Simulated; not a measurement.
# Run report: Ti$_{12}$N$_{13}$F$_{3}$, geometry relaxation (part 1 of 3)

- system: Ti$_{12}$N$_{13}$F$_{3}$ (slab, 28 atoms in the cell)
- method: DFT PBE+D3(BJ), scalar-relativistic, plane waves, PAW, no spin polarisation

The structure derives from an entry of the Crystallography Open Database. The input holds or restrains some coordinates. Forces given for the steps count only the free coordinates. It belongs to a series of runs on one base structure; here: 1 NF3 a cell, tilted, over a hollow N-N site. Figures and captions count atoms from 1; the log counts them from 0 in places.

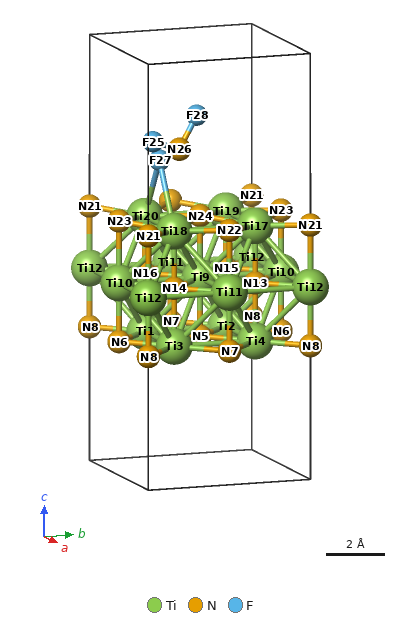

Figure 1. The starting structure (ball-and-stick view of the cell of the calculation, with the vacuum cut short, seen slightly off an axis; atoms are numbered from 1 in the order of the input). An atom can appear more than once, as a periodic image.

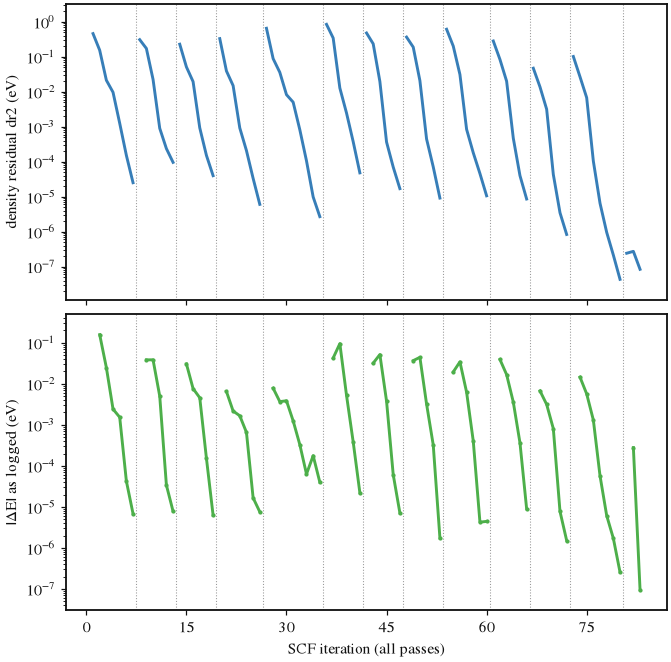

Figure 2. Convergence of the self-consistent field: density residual dr2 and size of the energy change against the SCF iteration. The dotted lines part the SCF passes of the relaxation: geometry steps, rejected trials and re-solves on a re-selected basis. The 13 passes take 3 to 9 iterations each, 83 in all.

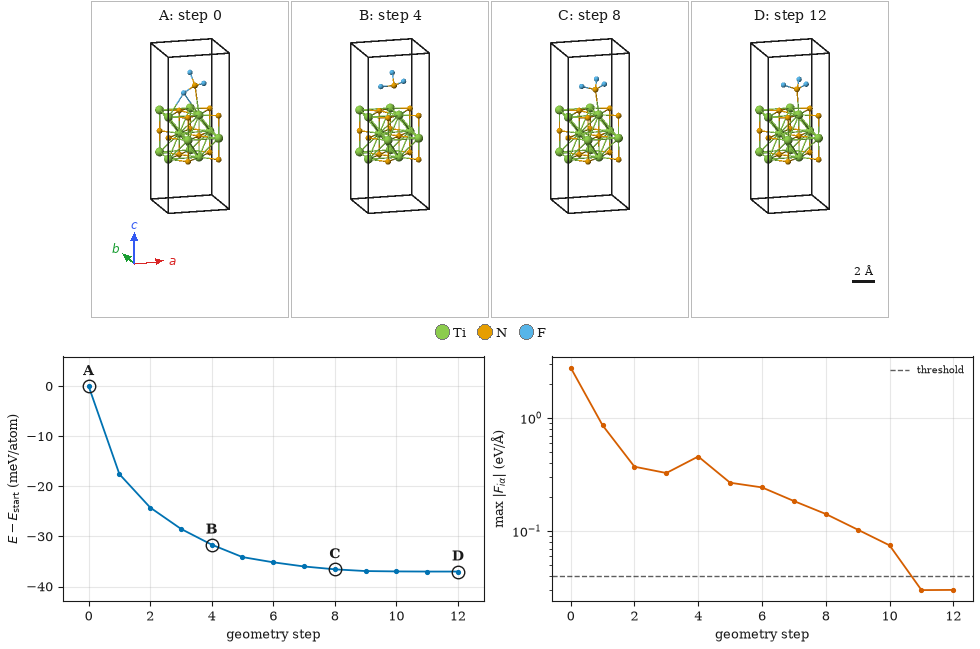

Figure 3. Frames of the restrained relaxation (ball-and-stick view of the cell of the calculation, with the vacuum cut short (origin shifted), seen slightly off an axis) above the curves, on which the letters mark them (the first geometry is step 0 here and step 1 in the log).

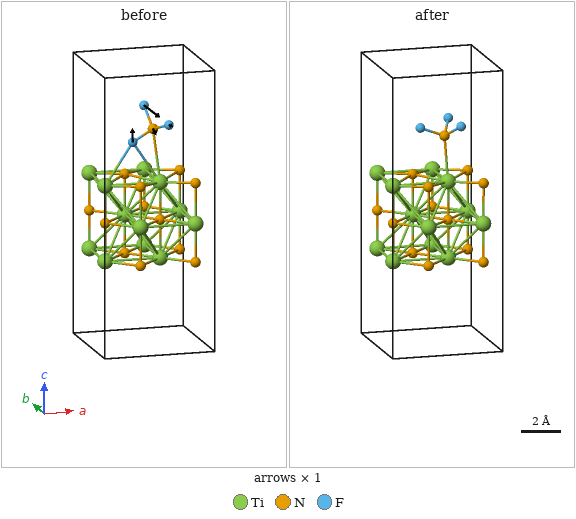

Figure 4. Before (left) and after (right) the restrained relaxation, at one scale (ball-and-stick view of the cell of the calculation, with the vacuum cut short (origin shifted), seen slightly off an axis). The black arrows give the displacements, at true length. Over 12 geometry steps the energy falls by 37.0 meV per atom. The largest force component goes from 2.8 to 0.03 eV/Å. The atom that moves furthest is F28 (1.19 Å). Largest moves by element: F 1.19 Å, N 0.43 Å, Ti 0.03 Å. The lattice vectors keep their values. Among the contacts that change: Ti20–F27 2.681 → 3.345 Å, Ti18–F27 2.681 → 3.319 Å, Ti18–N26 2.835 → 2.462 Å, N26–F27 1.351 → 1.408 Å. Among the angles that change: Ti18–N26–F27 69.6° → 115.4°, Ti18–N26–F28 152.2° → 117.0°, Ti18–N26–F25 100.6° → 117.3°. (Atoms are counted from 1 in the order of the input.)

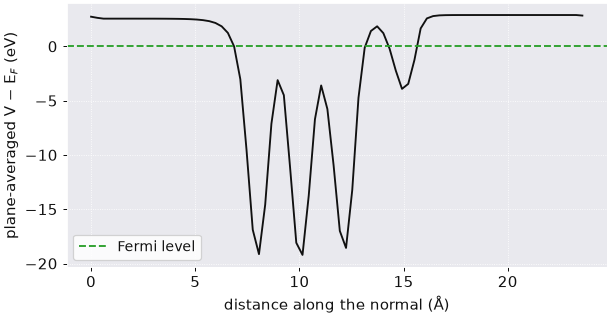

Figure 5. Plane average of the electrostatic potential energy of an electron across the cell, from the Fermi level. The vacuum level lies 2.90 eV above the Fermi level on the upper side and 2.56 eV on the lower.

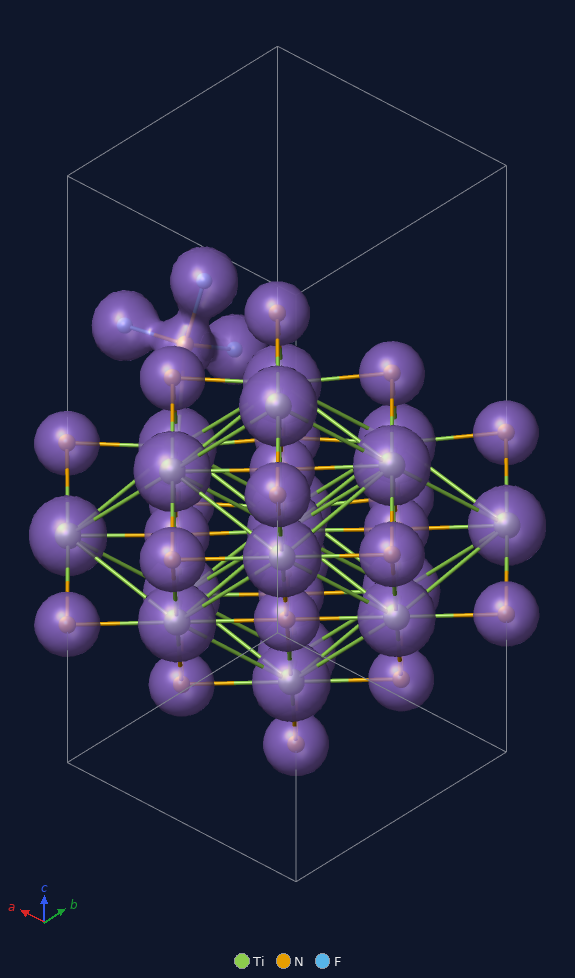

Figure 6. Isosurface of the valence pseudo-density at 1.5 e/Å³ (purple), seen at an oblique angle. Sticks mark near contacts. At this value the density breaks into separate islands; it holds about 60 % of the electrons treated as valence (semicore included). It is pinched off along the Ti–N (2.00 Å), Ti–Ti (2.88 Å) and Ti–N (2.05 Å) contacts. On the grid the lowest density along these lines, outside the cores, is 2.1 e/Å³ (N–F, 1.40 Å), 0.66 e/Å³ (Ti–N, 2.00 Å), 0.22 e/Å³ (Ti–Ti, 2.88 Å) and 0.57 e/Å³ (Ti–N, 2.05 Å). Core electrons are frozen (PAW), so the fields are smoothed inside the atomic spheres.

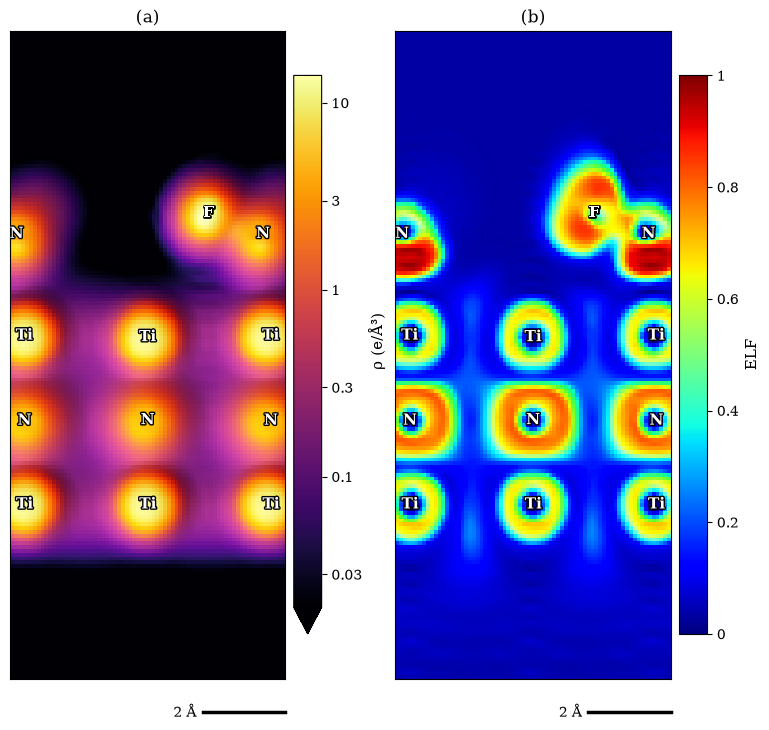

Figure 7. (a) valence charge density (pseudo); (b) electron localisation function on the (010) plane of the calculation cell, a cut from vacuum to vacuum. The section cuts through Ti, N and F sites. N–F (1.41 Å): ρ at the midpoint is about 2.1 e/Å³; the ELF peaks at about 0.75 between the atoms (a polar covalent bond). Ti–N (2.02 Å): ρ at the midpoint is about 0.64 e/Å³; the ELF is about 0.25 at the midpoint; a polar contact without a shared pair, in a metal. Ti–N (2.05 Å): the density is about 0.57 e/Å³ at the midpoint; the ELF is about 0.20 at the midpoint; no shared pair; the contact is polar. The density dies away to nearly zero in the vacuum. The strong features right at Ti lie inside the PAW spheres (semicore, d or f shells) and say nothing about bonding.

The input that produced these results follows, with the program's output.

The input
```yaml
crystal:
  lattice:
    - [5.9476498275, 0.0, 0.0]
    - [0.0, 5.9476498275, 0.0]
    - [0.0, 0.0, 23.8782235252]
  atoms:
    - { symbol: Ti, position: [0.25, 0.25, 0.335033299] }
    - { symbol: Ti, position: [0.25, 0.75, 0.335033299] }
    - { symbol: Ti, position: [0.75, 0.25, 0.335033299] }
    - { symbol: Ti, position: [0.75, 0.75, 0.335033299] }
    - { symbol: "N", position: [0.5, 0.5, 0.335033299] }
    - { symbol: "N", position: [0.5, 0.0, 0.335033299] }
    - { symbol: "N", position: [0.0, 0.5, 0.335033299] }
    - { symbol: "N", position: [0.0, 0.0, 0.335033299] }
    - { symbol: Ti, position: [0.5, 0.5, 0.4213733949] }
    - { symbol: Ti, position: [0.5, 0.0, 0.4213733949] }
    - { symbol: Ti, position: [0.0, 0.5, 0.4213733949] }
    - { symbol: Ti, position: [0.0, 0.0, 0.4213733949] }
    - { symbol: "N", position: [0.75, 0.75, 0.4203298305] }
    - { symbol: "N", position: [0.75, 0.25, 0.4203298305] }
    - { symbol: "N", position: [0.25, 0.75, 0.4203298305] }
    - { symbol: "N", position: [0.25, 0.25, 0.4203298305] }
    - { symbol: Ti, position: [0.75, 0.75, 0.5043942542] }
    - { symbol: Ti, position: [0.75, 0.25, 0.5043942542] }
    - { symbol: Ti, position: [0.25, 0.75, 0.5043942542] }
    - { symbol: Ti, position: [0.25, 0.25, 0.5043942542] }
    - { symbol: "N", position: [0.0, 0.0, 0.5123937021] }
    - { symbol: "N", position: [0.0, 0.5, 0.5123937021] }
    - { symbol: "N", position: [0.5, 0.0, 0.5123937021] }
    - { symbol: "N", position: [0.5, 0.5, 0.5123937021] }
    - { symbol: F, position: [0.7881302377, 0.1043507498, 0.6399031877] }
    - { symbol: "N", position: [0.6994282057, 0.3003528242, 0.6217946379] }
    - { symbol: F, position: [0.5, 0.25, 0.5978271933] }
    - { symbol: F, position: [0.6533272487, 0.4237127313, 0.6678742803] }
basis:
  ecutwfc: 420
kpoints:
  mp_grid: { grid: [3, 3, 1] }
hamiltonian:
  xc: pbe
  dispersion: d3bj
scf:
  occupations: { method: gaussian, width: 0.1 }
output:
  forces: true
  eigenvalues: true
  write_density: true
  write_potential: true
  elf: true
  volumetric_format: npy
relax:
  adjacent_minimum: "off"
  f_tol: 0.04
  max_steps: 100
  constraints: [{ sites: [0, 1, 2, 3, 4, 5, 6, 7] }]
efield:
  axis: 3
  dipole_correction: true
  ramp_width: 0.04
```

Launch command:
```bash
dft run input.yaml --threads 8 --pin off --max-ram 20480MiB --backend cpu --events-out ev --progress --plain --runs-dir out
```

Output
```
Engine: dft, aarch64-unknown-linux-gnu
Pseudopotentials: kind: paw
Pseudopotential: Ti, paw, valence charge 12, recommended cutoff 420 eV (normal), Ti.paw
Pseudopotential: N, paw, valence charge 5, recommended cutoff 420 eV (normal), N.paw
Pseudopotential: F, paw, valence charge 7, recommended cutoff 420 eV (normal), F.paw
Functional definition: PBE
  parameter kappa = 0.804
  parameter beta = 0.06672455060314922
  exchange = pbe_x(kappa = kappa, mu = beta*pi^2/3)
  correlation = pbe_c(beta = beta)
Crystal: 28 atoms, lattice volume = 844.681 Å³
Basis set: ecut = 420 eV, 16431 PW (Γ), exchange–correlation on 80×80×320 points (8 copies of the dense FFT grid, shifted against one another)
Bands: 143, of which v1, the nominal top of the filled ones, is band 115 counted from 1 (114 counted from 0)
Symmetry: 1 space group operations
Space group: P1 (ITA 1), of the structure as read, at distance tolerance 9.5e-5 Å
k-points: 5 of 9 (time reversal used)
Non-local potential: Ti, projectors of the file, l = 0: 3, l = 1: 2, l = 2: 3, l = 3: 1
Non-local potential: N, projectors of the file, l = 0: 2, l = 1: 2, l = 2: 1
Non-local potential: F, projectors of the file, l = 0: 2, l = 1: 2, l = 2: 1
PAW form: soft (Blöchl's): semilocal exchange-correlation on the pseudo side does not see the compensation charge
PAW one-centre angular grid: Ti, 590 points (default); XC on 64 Gauss nodes
PAW one-centre angular grid: N, 110 points (default); XC on 64 Gauss nodes
PAW one-centre angular grid: F, 110 points (default); XC on 64 Gauss nodes
Initial density: superposition of atomic densities (neutral atoms: chi_scale 0, normalization atom), corrected by the library's trained network
Initial wavefunctions: pseudopotential atomic-orbital guess
Functional: x = pbe(κ = 0.804, μ = 0.2195149727645171), c = pbe(β = 0.06672455060314922)
SCF iter   1: F=—  HF=-37449.247935 eV  |F-HF|=—  |Δ(HF+E_count)|=         —  Δρ=5.11e-3  dr2=4.60e-1  ethr=1.77e-3  p=-0.293 e·Å  D=-6.28e-2 V/Å  ΔV_dip=1.50 eV  dr2_dipole=3.82e-2  V_vac-E_F(+/−)=4.24/2.74 eV  ⟨swp⟩=7.2  Hψ=3320  notcnv=0
efield: sawtooth ramp at fractional position 0.9815 (placed from the atoms, in the widest stretch of the axis that holds none; the zero of the levels goes with the place), width 0.0400; the density the first Hamiltonian is built on has a dipole p = -0.293 e·Å; the dipole correction subtracts the counter field D = -6.28e-2 V/Å, which shifts the + side's vacuum level by +1.50 eV against the − side's; the planar-averaged density in the ramp window peaks in size at 2.8e-6 e/Å³
preconditioner: auto → LDOS  [metal: Δε(μ)=0.002 eV  Ē_g=8.477 eV  σ=0.100 eV  W_gap=0.01  n_scr=148 (ndim 8)  ℏωp=14.5 eV  f_vac=0.631  D(μ)=16.91/eV (n_scr^D=102)  β→1.0]
SCF iter   2: F=—  HF=-37449.091311 eV  |F-HF|=—  |Δ(HF+E_count)|=   1.57e-1  Δρ=3.86e-3  dr2=1.54e-1  ethr=2.00e-4  p=0.037 e·Å  D=7.84e-3 V/Å  ΔV_dip=-0.19 eV  dr2_dipole=1.90e-2  V_vac-E_F(+/−)=2.43/2.62 eV  ⟨swp⟩=5.6  Hψ=1562  notcnv=0  defer=87
SCF iter   3: F=—  HF=-37449.066506 eV  |F-HF|=—  |Δ(HF+E_count)|=   2.48e-2  Δρ=1.33e-3  dr2=2.14e-2  ethr=6.71e-5  p=-0.017 e·Å  D=-3.61e-3 V/Å  ΔV_dip=0.09 eV  dr2_dipole=4.78e-4  V_vac-E_F(+/−)=2.67/2.59 eV  ⟨swp⟩=3.6  Hψ=1282  notcnv=0  defer=79
SCF iter   4: F=—  HF=-37449.064099 eV  |F-HF|=—  |Δ(HF+E_count)|=   2.41e-3  Δρ=1.00e-3  dr2=9.67e-3  ethr=9.31e-6  p=0.013 e·Å  D=2.69e-3 V/Å  ΔV_dip=-0.06 eV  dr2_dipole=2.72e-4  V_vac-E_F(+/−)=2.50/2.57 eV  ⟨swp⟩=2.0  Hψ=1027  notcnv=0  defer=80
SCF iter   5: F=—  HF=-37449.062572 eV  |F-HF|=—  |Δ(HF+E_count)|=   1.53e-3  Δρ=2.16e-4  dr2=1.26e-3  ethr=4.20e-6  p=0.019 e·Å  D=4.16e-3 V/Å  ΔV_dip=-0.10 eV  dr2_dipole=2.59e-4  V_vac-E_F(+/−)=2.46/2.56 eV  ⟨swp⟩=2.0  Hψ=1118  notcnv=0  defer=81
SCF iter   6: F=—  HF=-37449.062614 eV  |F-HF|=—  |Δ(HF+E_count)|=   4.25e-5  Δρ=9.24e-5  dr2=1.52e-4  ethr=5.49e-7  p=0.018 e·Å  D=3.92e-3 V/Å  ΔV_dip=-0.09 eV  dr2_dipole=2.75e-5  V_vac-E_F(+/−)=2.46/2.55 eV  ⟨swp⟩=2.0  Hψ=950  notcnv=0  defer=81
SCF iter   7: F=-37449.062605 eV  HF=-37449.062621 eV  |F-HF|=1.60e-5  |Δ(HF+E_count)|=   6.82e-6  Δρ=5.39e-5  dr2=2.51e-5  ethr=1.74e-8  p=0.017 e·Å  D=3.61e-3 V/Å  ΔV_dip=-0.09 eV  dr2_dipole=2.74e-9  V_vac-E_F(+/−)=2.47/2.55 eV  ⟨swp⟩=35.2  Hψ=9002  notcnv=0
SCF 1 converged in 7 iterations: F = -37449.062605 eV  dr2 = 2.51e-5
  greatest PAW one-centre occupation: 0.999 electrons in one spin orbital (limit 2), on the Ti atom at site 18 (counted from 0), in its partial waves of l = 0
relax step   1: F+E_penalty+E_count = -37449.06260511 eV  Δ(F+E_penalty+E_count) = +0.000e0 eV  max|allowed force component| = 2.791e0 eV/Å  Δτ_max = 0.0000 Å  (7 SCF iters, dr2 threshold 4.00e-5 eV, accepted)
Initial density: handed on by an earlier stage of this run
Initial wavefunctions: those handed on with the density
iter 1 solved again at ethr=1.36e-4 eV; its pass at ethr=3.10e-3 eV (dr2=3.13e-1 eV) is discarded
SCF iter   1: F=—  HF=-37449.559612 eV  |F-HF|=—  |Δ(HF+E_count)|=         —  Δρ=1.27e-2  dr2=3.09e-1  ethr=1.36e-4  p=0.017 e·Å  D=3.61e-3 V/Å  ΔV_dip=-0.09 eV  dr2_dipole=5.22e-4  V_vac-E_F(+/−)=2.47/2.56 eV  ⟨swp⟩=2.0  Hψ=2345  notcnv=0  defer=90
efield: sawtooth ramp at fractional position 0.9815 (handed on by an earlier solve), width 0.0400; the density the first Hamiltonian is built on has a dipole p = 0.017 e·Å; the dipole correction subtracts the counter field D = 3.61e-3 V/Å, which shifts the + side's vacuum level by -0.09 eV against the − side's; the planar-averaged density in the ramp window peaks in size at 3.7e-6 e/Å³
preconditioner: auto → LDOS  [metal: Δε(μ)=0.032 eV  Ē_g=8.636 eV  σ=0.100 eV  W_gap=0.18  n_scr=148 (ndim 8)  ℏωp=14.5 eV  f_vac=0.629  D(μ)=18.24/eV (n_scr^D=102)  β→1.0]
SCF iter   2: F=—  HF=-37449.597820 eV  |F-HF|=—  |Δ(HF+E_count)|=   3.82e-2  Δρ=5.01e-3  dr2=1.73e-1  ethr=1.35e-4  p=-0.042 e·Å  D=-9.07e-3 V/Å  ΔV_dip=0.22 eV  dr2_dipole=1.15e-3  V_vac-E_F(+/−)=2.77/2.56 eV  ⟨swp⟩=5.4  Hψ=1390  notcnv=0  defer=90
SCF iter   3: F=—  HF=-37449.559517 eV  |F-HF|=—  |Δ(HF+E_count)|=   3.83e-2  Δρ=1.99e-3  dr2=2.25e-2  ethr=7.53e-5  p=-0.013 e·Å  D=-2.75e-3 V/Å  ΔV_dip=0.07 eV  dr2_dipole=9.09e-5  V_vac-E_F(+/−)=2.62/2.56 eV  ⟨swp⟩=3.2  Hψ=1344  notcnv=0  defer=90
SCF iter   4: F=—  HF=-37449.554509 eV  |F-HF|=—  |Δ(HF+E_count)|=   5.01e-3  Δρ=3.05e-4  dr2=9.04e-4  ethr=9.78e-6  p=-0.012 e·Å  D=-2.60e-3 V/Å  ΔV_dip=0.06 eV  dr2_dipole=2.80e-5  V_vac-E_F(+/−)=2.62/2.56 eV  ⟨swp⟩=2.6  Hψ=922  notcnv=0  defer=90
SCF iter   5: F=—  HF=-37449.554475 eV  |F-HF|=—  |Δ(HF+E_count)|=   3.40e-5  Δρ=1.25e-4  dr2=2.37e-4  ethr=3.93e-7  p=-0.015 e·Å  D=-3.20e-3 V/Å  ΔV_dip=0.08 eV  dr2_dipole=1.34e-5  V_vac-E_F(+/−)=2.63/2.55 eV  ⟨swp⟩=2.8  Hψ=1010  notcnv=0  defer=90
SCF iter   6: F=-37449.554400 eV  HF=-37449.554483 eV  |F-HF|=8.27e-5  |Δ(HF+E_count)|=   7.81e-6  Δρ=8.76e-5  dr2=9.59e-5  ethr=4.35e-8  p=-0.016 e·Å  D=-3.36e-3 V/Å  ΔV_dip=0.08 eV  dr2_dipole=4.41e-6  V_vac-E_F(+/−)=2.63/2.55 eV  ⟨swp⟩=28.8  Hψ=8324  notcnv=0
SCF 2 converged in 6 iterations: F = -37449.554400 eV  dr2 = 9.59e-5
relax step   2: F+E_penalty+E_count = -37449.55440039 eV  Δ(F+E_penalty+E_count) = -4.918e-1 eV  max|allowed force component| = 8.626e-1 eV/Å  Δτ_max = 0.1947 Å  (6 SCF iters, dr2 threshold 1.00e-4 eV, accepted)
[... from here on the SCF iterations and repeated set-up lines of each step are left out, up to the last step ...]
SCF 3 converged in 6 iterations: F = -37449.740979 eV  dr2 = 3.99e-5
```

Run time: the PBE+D3(BJ) relaxation behind this (28 atoms in its input) took 3.6 min of wall time on 8 threads of Arm Neoverse V1, with a peak memory of 2.7 GiB. The host was shared, and the program was a development build.
